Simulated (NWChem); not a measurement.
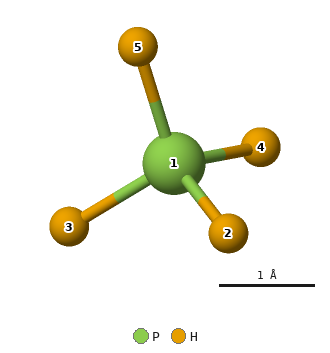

*The structure (ball-and-stick view, seen at a tilt; atoms are numbered from 1 in the order of the input).*

Bond lengths as drawn: H–P 1.38 Å.

# Single-point calculation of PH4 (charge +1)

- system: PH4 (phosphonium), charge +1
- method: revTPSS/6-311+G**, RKS, SMD solvent carbon tetrachloride (NWChem 7.3.0)

The geometry comes from this level: GFN2-xTB.

**Input**
```
START geom
TITLE "H4P revTPSS"
memory total 2200 mb
charge 1

GEOMETRY noautoz
 load geom.xyz
END

BASIS spherical bse
 * library 6-311+G**
END

COSMO
 do_cosmo_smd true
 solvent carbntet
END

DFT
 xc mgga_x_revtpss mgga_c_revtpss
 grid medium
 convergence energy 1e-05 damp 20 ncydp 5
 iterations 50
 print low
END

TASK dft energy
```

**File geom.xyz**
```
5
H4P revTPSS
P     -0.000020     0.000000     0.000050
H      1.357460    -0.061330     0.210450
H     -0.617320    -1.016050     0.691010
H     -0.261860    -0.133750    -1.343340
H     -0.478250     1.211140     0.441830
```

Launch command:
```bash
nwchem geom.nw > geom.out
```

**Output**
```
Northwest Computational Chemistry Package (NWChem) 7.3.0
             --------------------------------------------------------

           Job information
           ---------------

    nwchem branch   = 7.3.0
    use scalapack   = T
    input           = geom.nw
    prefix          = geom.
    data base       = ./geom.db
    status          = startup
    nproc           =        1

           Memory information
           ------------------

    heap     =     72089596 doubles =      550.0 Mbytes
    stack    =     72089601 doubles =      550.0 Mbytes
    global   =    144179200 doubles =     1100.0 Mbytes (distinct from heap & stack)
    total    =    288358397 doubles =     2200.0 Mbytes
    verify   = yes
    hardfail = no

           Directory information
           ---------------------

  0 permanent = .
  0 scratch   = .

                                NWChem Input Module
                                -------------------

                                    H4P revTPSS
                                    -----------

 Scaling coordinates for geometry "geometry" by  1.889725989
 (inverse scale =  0.529177249)

 C1  symmetry detected

                             Geometry "geometry" -> ""
                             -------------------------

 Output coordinates in angstroms (scale by  1.889725989 to convert to a.u.)

  No.       Tag          Charge          X              Y              Z
 ---- ---------------- ---------- -------------- -------------- --------------
    1 P                   15.0000     0.00000040    -0.00001431     0.00000141
    2 H                    1.0000     0.95436188     0.46653435     0.87310392
    3 H                    1.0000     0.54410292    -0.98503131    -0.79027485
    4 H                    1.0000    -0.43973060     1.03374263    -0.79317523
    5 H                    1.0000    -1.05874026    -0.51503102     0.71032499

      Atomic Mass
      -----------

      P                 30.973760
      H                  1.007825

 Effective nuclear repulsion energy (a.u.)      24.5037969181

            Nuclear Dipole moment (a.u.)
            ----------------------------
        X                 Y               Z
 ---------------- ---------------- ----------------
     0.0000000000    -0.0000000000     0.0000000000

            XYZ format geometry
            -------------------
     5
 geometry
 P                     0.00000040    -0.00001431     0.00000141
 H                     0.95436188     0.46653435     0.87310392
 H                     0.54410292    -0.98503131    -0.79027485
 H                    -0.43973060     1.03374263    -0.79317523
 H                    -1.05874026    -0.51503102     0.71032499

 ==============================================================================
                                internuclear distances
 ------------------------------------------------------------------------------
       center one      |      center two      | atomic units |  angstroms
 ------------------------------------------------------------------------------
    2 H                |   1 P                |     2.59848  |     1.37506
    3 H                |   1 P                |     2.59852  |     1.37508
    4 H                |   1 P                |     2.59873  |     1.37519
    5 H                |   1 P                |     2.59845  |     1.37504
 ------------------------------------------------------------------------------
                         number of included internuclear distances:          4
 ==============================================================================

 ==============================================================================
                                 internuclear angles
 ------------------------------------------------------------------------------
        center 1       |       center 2       |       center 3       |  degrees
 ------------------------------------------------------------------------------
    2 H                |   1 P                |   3 H                |   109.47
    2 H                |   1 P                |   4 H                |   109.46
    2 H                |   1 P                |   5 H                |   109.48
    3 H                |   1 P                |   4 H                |   109.48
    3 H                |   1 P                |   5 H                |   109.47
    4 H                |   1 P                |   5 H                |   109.47
 ------------------------------------------------------------------------------
                            number of included internuclear angles:          6
 ==============================================================================

 Summary of "ao basis" -> "" (spherical)
 ------------------------------------------------------------------------------
       Tag                 Description            Shells   Functions and Types
 ---------------- ------------------------------  ------  ---------------------
 *                         6-311+G**                  on all atoms

                                 NWChem DFT Module
                                 -----------------

                                    H4P revTPSS

                      Basis "ao basis" -> "ao basis" (spherical)
                      -----
  [basis functions not shown]

 Summary of "ao basis" -> "ao basis" (spherical)
 ------------------------------------------------------------------------------
       Tag                 Description            Shells   Functions and Types
 ---------------- ------------------------------  ------  ---------------------
 P                         6-311+G**                14       30   7s6p1d
 H                         6-311+G**                 4        6   3s1p

 in cosmo_initialize ...
 calling solv_data for solv:carbntet

 solvent parameters
 solvname_short: carbntet
 solvname_long:  carbon tetrachloride
 dielec:        2.2280
 dielecinf:     2.1319
 nonaqueous SMD model solvent descriptors
 dielec:        2.2280
 sola:          0.0000
 solb:          0.0000
 solc:          0.0000
 solg:         38.0400
 solh:          0.8000
 soln:          1.4601

          ---------------
          -cosmo- solvent
          ---------------
 Cosmo: York-Karplus, doi: 10.1021/jp992097l
 dielectric constant -eps-     =   2.23
 screen = (eps-1)/(eps    )    =   0.55117
 surface charge correction     = lagrangian

   van der Waals surface
 --------------------------

 ---------- ATOMIC COORDINATES (A.U.) ------------ VDWR(ANG.) --
     1    0.00000076   -0.00002704    0.00000267     2.120
     2    1.80348246    0.88162209    1.64992717     1.200
     3    1.02820542   -1.86143927   -1.49340293     1.200
     4   -0.83097034    1.95349031   -1.49888384     1.200
     5   -2.00072899   -0.97326750    1.34231960     1.200
 number of segments per atom =        128
 number of   points per atom =        128
 atom (   nspa,  nppa )
 ----------------------
    1 (    100,     0 )       0
    2 (     52,     0 )       0
    3 (     52,     0 )       0
    4 (     53,     0 )       0
    5 (     51,     0 )       0
 number of -cosmo- surface points =      308
 molecular surface =     64.687 angstrom**2
 molecular volume  =     45.452 angstrom**3
 -lineq- algorithm             =   0
 -bem- low  level              =   3
 -bem- from -octahedral-
 gaussian surface charge width =   4.50000
 degree of switching           =   1.00000
 switching function tolerance  =   0.00010
 atomic radii =
 --------------
    1 15.000  2.120
    2  1.000  1.200
    3  1.000  1.200
    4  1.000  1.200
    5  1.000  1.200
 ...... end of -cosmo- initialization ......

 nat:                     5
 ixmem:                  1509
 calling mnsol_interface()
 G(SMD-CDS) energy (kcal/mol)  =     0.738
 SMD-CDS SASA (angstrom**2)    =    81.684

  Caching 1-el integrals
   Time after variat. SCF:      0.1
   Time prior to 1st pass:      0.1

           Memory utilization after 1st SCF pass:
           Heap Space remaining (MW):       37.82            37818348
          Stack Space remaining (MW):       72.09            72089132

   convergence    iter        energy       DeltaE   RMS-Dens  Diis-err    time
 ---------------- ----- ----------------- --------- --------- ---------  ------
     COSMO gas phase
 d=20,ls=0.0,diis     1   -343.1616091302 -3.68D+02  2.12D-02  5.73D+00     0.7
 d=20,ls=0.0,diis     2   -343.2734201374 -1.12D-01  6.68D-03  5.33D-01     1.2
 d=20,ls=0.0,diis     3   -343.3426702667 -6.93D-02  5.56D-04  9.03D-03     1.7
 d=20,ls=0.0,diis     4   -343.3544633541 -1.18D-02  2.25D-04  8.58D-04     2.2
 d=20,ls=0.0,diis     5   -343.3568698414 -2.41D-03  4.97D-05  3.65D-05     2.7
  Resetting Diis
 d= 0,ls=0.0,diis     6   -343.3573478946 -4.78D-04  9.98D-06  1.56D-06     3.2
 d= 0,ls=0.0,diis     7   -343.3574672116 -1.19D-04  8.63D-08  7.48D-12     3.7
 d= 0,ls=0.0,diis     8   -343.3574672116 -3.41D-13  1.98D-08  1.48D-12     4.2

           Memory utilization after 1st SCF pass:
           Heap Space remaining (MW):       37.82            37817092
          Stack Space remaining (MW):       72.09            72089132

   convergence    iter        energy       DeltaE   RMS-Dens  Diis-err    time
 ---------------- ----- ----------------- --------- --------- ---------  ------
     COSMO solvation phase
 d=20,ls=0.0,diis     1   -343.4232971421 -6.58D-02  4.58D-04  1.51D-04     4.8
 d=20,ls=0.0,diis     2   -343.4232938436  3.30D-06  1.18D-04  1.42D-05     5.4
 d=20,ls=0.0,diis     3   -343.4232987320 -4.89D-06  2.41D-05  2.92D-06     6.0
 d=20,ls=0.0,diis     4   -343.4232989952 -2.63D-07  6.32D-06  1.22D-07     6.6

         Total DFT energy =     -343.423298995232
      One electron energy =     -514.472155975846
           Coulomb energy =      173.374148150108
    Exchange-Corr. energy =      -24.382449310099
 Nuclear repulsion energy =       24.503796918128

             COSMO energy =       -2.446638777524

 Numeric. integr. density =       18.000008576601

     Total iterative time =      6.5s

                                COSMO-SMD solvation results
                                ---------------------------

             internal energy in gas <Psi(g)|H|Psi(g)> =      -343.357467211630
         internal energy in solvent <Psi(s)|H|Psi(s)> =      -343.357409269322
                               delta internal energy  =         0.000057942308 (    0.04 kcal/mol)
   total free energy in solvent <Psi(s)|H+V/2|Psi(s)> =      -343.424475588673
 polarization energy contribution <Psi(s)|V/2|Psi(s)> =        -0.067066319351 (  -42.08 kcal/mol)
    total free energy in solvent including G(SMD-CDS) =      -343.423298995232
                       G(SMD-CDS) energy contribution =         0.001176593441 (    0.74 kcal/mol)
     1 M fixed-concentration free energy of solvation =        -0.065831783603 (  -41.31 kcal/mol)

 Task  times  cpu:        6.6s     wall:        6.6s
 Total times  cpu:        6.7s     wall:        6.7s
```

**Summary**

```csv
quantity,value
outcome,converged
total energy,−343.423299 hartree
solvation energy,−0.065832 hartree
hardware,"1 thread of Intel Xeon (Granite Rapids), 64 GiB of memory available, shared host"
wall time,7.5 s
peak memory,0.22 GiB
```

**Notes**

Settings chosen away from the usual ones: damping set to 20.
